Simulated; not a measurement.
# SrCo2As2: Hubbard U from linear response, part 2 of 2

Wanted: U for Co in SrCo2As2 without fitting to experiment, with its cost and its spread between recipes.

functionals named at each step; plane waves, collinear spin, no spin–orbit coupling.

So far, computed U (eV): step 4 (PBE, one cell) 6.86; step 5 (PBE, q-mesh 2×2×2) 6.85.

### Step 7. PBE, shifted q-mesh 2×2×2

Level of this step: PBE with U on Co d by linear response, ortho-atomic projectors.

A mesh of wavevectors stands for a supercell in which the shifted site is farther from its images; shifted off q = 0, it leaves out the wavevector at which all images move together.

File input.yaml:

```yaml
crystal:
  lattice:
    - [-1.990757298, 1.990757298, 5.724363181]
    - [1.990757298, -1.990757298, 5.724363181]
    - [1.990757298, 1.990757298, -5.724363181]
  atoms:
    - { symbol: Sr, position: [0.0, 0.0, 0.0] }
    - { symbol: Co, position: [0.75, 0.25, 0.5], spin: 0.6 }
    - { symbol: Co, position: [0.25, 0.75, 0.5], spin: 0.6 }
    - { symbol: As, position: [0.35135471, 0.35135471, 0.0] }
    - { symbol: As, position: [0.64864529, 0.64864529, 0.0] }
magnetization:
  spin_polarized: true
kpoints:
  mp_grid: { grid: [12, 12, 12] }
hamiltonian:
  xc: pbe
  hubbard:
    sites: [{ species: Co, l: d, u_eff: linear-response }]
    projectors: ortho-atomic
    lr: { qmesh: [2, 2, 2], qmesh_shift: [0.5, 0.5, 0.5] }
scf:
  occupations: { method: fermi_dirac, width: 0.1 }
output:
  eigenvalues: true
```

On the command line:

```console
dft run input.yaml --threads 4 --pin off --max-ram 8192MiB --backend cpu --events-out ev --progress --plain --runs-dir out
```

Numbers of over 12 decimals in the logs are rounded to 6 here.

What it wrote:

```text
[...]
LR-U cycle 1: input U_eff = [0.000, 0.000] eV
Crystal: 5 atoms, lattice volume = 90.745 Å³
Basis set: ecut = 420 eV, 1807 PW (Γ), FFT grids on a1+a3, a2+a3, a3
Bands: 46, of which v1, the nominal top of the filled ones, is band 37 counted from 1 (36 counted from 0)
Symmetry: 16 space group operations
[...]
k-points: 163 of 1728
[...]
k-point 1 ↑: bands = [... 33 lower, 8.5611, 9.6444, 10.3552, 10.3603, 13.2154, 13.4626, 14.9998, 15.3797, ... 5 higher]
  k-point 2 ↑: bands = [... 33 lower, 8.4058, 9.5832, 10.0395, 10.1616, 12.5145, 12.5638, 15.1466, 16.0375, ... 5 higher]
  k-point 162 ↓: bands = [... 33 lower, 12.5195, 13.1285, 13.1285, 13.6835, 15.4081, 15.5318, 17.0907, 17.3812, ... 5 higher]
Occupation matrices written to <dir>
[key lines of the parts left out:]
SCF converged after 2 iterations
Magnetization: 3.6017 μB (38.8009 up, 35.1991 down)
Free energy (F): -23504.550277 eV
Fermi energy:    12.992647 eV
```

The job ended after 24 min (4 threads of Intel Xeon at 2.70GHz, shared host; peak memory 5.2 GiB; 1.5 h of CPU time).

Site by site:

| site | electrons | χ₀ (1/eV) | χ (1/eV) | U (eV) |
| --- | --- | --- | --- | --- |
| Co2 and 1 alike | 8.090 | -1.210 | -0.1302 | 6.90 |

For Co2 the on-site elements alone give 1/χ₀ − 1/χ = 6.85 eV, the inverses of the full matrices 6.90 eV, and the program reports 6.90 eV. The state, moments and gap printed next belong to the closing SCF at this U.

Read from the output:

```
magnetization  : 3.602 μB
final state    : ferromagnetic
largest moment : 1.76 μB
```

U on Co is 6.90 eV here against 6.85 eV (+0.8 %) in the run that differs in the way the response is sampled and in its k-mesh (PBE, q-mesh 2×2×2), at 1.1 times its CPU time. Only one of the two values carries the program's interpolation, which is part of the difference.

The run warns that the state on which the response was measured is in doubt.

### Step 8. PBE, one cell, self-consistent

The one-shot value comes from a state without U, which may be far from the corrected one. Cycling feeds each U back until it stands.

Changes to input.yaml since step 7:

```diff
@@ -14,3 +14,3 @@
 kpoints:
-  mp_grid: { grid: [12, 12, 12] }
+  mp_grid: { grid: [10, 10, 10] }
 hamiltonian:
@@ -18,5 +18,5 @@
   hubbard:
-    sites: [{ species: Co, l: d, u_eff: linear-response }]
+    sites: [{ species: Co, l: d, u_eff: self-consistent }]
     projectors: ortho-atomic
-    lr: { qmesh: [2, 2, 2], qmesh_shift: [0.5, 0.5, 0.5] }
+    lr: { max_cycles: 12 }
 scf:
```

What it wrote:

```text
[...]
LR-U cycle 1: input U_eff = [0.000, 0.000] eV
Crystal: 5 atoms, lattice volume = 90.745 Å³
Basis set: ecut = 420 eV, 1807 PW (Γ), FFT grids on a1+a3, a2+a3, a3
Bands: 46, of which v1, the nominal top of the filled ones, is band 37 counted from 1 (36 counted from 0)
Symmetry: 16 space group operations
[...]
k-points: 102 of 1000
[...]
k-point 1 ↑: bands = [... 33 lower, 7.5455, 9.4789, 10.0366, 10.2719, 12.9452, 13.1991, 15.1315, 15.1649, ... 5 higher]
  k-point 2 ↑: bands = [... 33 lower, 7.8086, 9.4179, 9.6671, 9.8242, 12.0519, 12.2465, 14.8616, 16.4214, ... 5 higher]
  k-point 281 ↓: bands = [... 33 lower, 12.3301, 12.3440, 14.3178, 14.7948, 15.2507, 15.3802, 17.5273, 18.1590, ... 5 higher]
Occupation matrices written to <dir>
[key lines of the parts left out:]
SCF converged after 2 iterations
Magnetization: 3.8637 μB (38.9319 up, 35.0681 down)
Free energy (F): -23503.183054 eV
Fermi energy:    13.039659 eV
```

Run time: 20 min. Hardware: 4 threads; peak memory 6.5 GiB.

U by cycle:

| cycle | U put in (eV) | largest change (eV) |
| --- | --- | --- |
| 1 | 0 | 6.9 |
| 2 | 6.86 | 1.5 |
| 3 | 8.40 | 0.54 |
| 4 | 8.94 | 0.19 |
| 5 | 9.12 | 0.061 |
| 6 | 9.18 | 0.020 |
| 7 | 9.20 | 0.0065 |

The response of each shell:

| site | electrons | χ₀ (1/eV) | χ (1/eV) | U (eV) |
| --- | --- | --- | --- | --- |
| Co2 and 1 alike | 8.198 | -0.2787 | -0.07786 | 9.21 |

For Co2 the on-site elements alone give 1/χ₀ − 1/χ = 9.26 eV, the inverses of the full matrices 9.07 eV, and the program reports 9.21 eV, after an interpolation towards a dense mesh that it makes on unshifted meshes and on single cells of several shells. The state, moments and gap printed next belong to the closing SCF at this U.

Numbers from this step:

```yaml
magnetization: 3.864 μB
final_state: ferromagnetic
largest_moment: 1.826 μB
```

U on Co is 9.21 eV here against 6.86 eV (+34 %) in the run that differs in self-consistency alone (PBE, one cell), at 1.1 times its CPU time. Both come from one cell, whose images are shifted too.

The run warns that the state on which the response was measured is in doubt.

### Step 9. Comparison

| run | k-mesh | state of the response | U(Co) (eV) | largest moment at that U (μB) | CPU time |
| --- | --- | --- | --- | --- | --- |
| PBE | 11×11×11 | - | 0 | 0.53 | 2 min |
| PBE, one cell | 10×10×10 | chosen order | 6.86 | 1.73 | 67 min |
| PBE, q-mesh 2×2×2 | 10×10×10 | chosen order | 6.85 | 1.73 | 83 min |
| PBE, shifted q-mesh 2×2×2 | 12×12×12 | chosen order | 6.90 | 1.76 | 1.5 h |
| PBE, one cell, self-consistent | 10×10×10 | chosen order | 9.21 | 1.83 | 73 min |

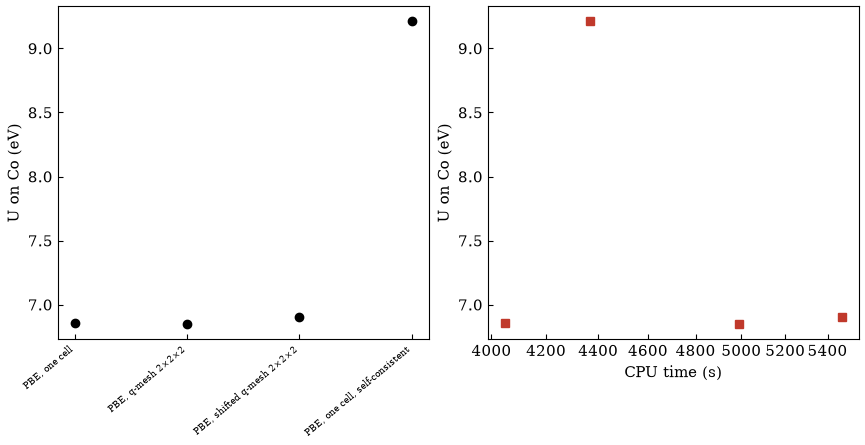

Computed U by run, and against cost.

### Step 10. Outcome

```
U(Co), one-shot value on the finest mesh : 6.90 eV
U(Co), self-consistent (one cell)        : 9.21 eV
range of U(Co) over these recipes        : 6.85 to 9.21 eV
```

In words: Linear response puts U for Co in SrCo2As2 at 6.9 eV (PBE, shifted q-mesh 2×2×2), and the recipes tried spread from 6.8 to 9.2 eV. The cheapest one-shot value (PBE, one cell) is 6.86 eV and that on the finest mesh (PBE, shifted q-mesh 2×2×2) 6.90 eV, -0.7 % apart, at 1.4 times the CPU time. Iterating U to self-consistency took 7 cycles and ends at 9.21 eV, against 6.86 eV in one shot on the same sampling. Every run warned that its reference state is in doubt. The magnetic states on which the responses were measured: chosen order; 2 starts finished among the 2 run to choose the order.

[Logs and program files are shortened in this print: banners, set-up blocks, solver, clock and traceback lines can be left out without a mark of their own.]

[Logs are printed without paths, hosts, clocks, repeated set-up lines and the standing remarks that a program may print on its own settings, such as how far it seeks lower states.]

[Hosts, paths, dates, database ids (printed as entryN), source tags and the programs' standing remarks are cut or masked in the printed files.]

[Where a cell is said to come from a database of computed structures, the database is the Materials Project.]
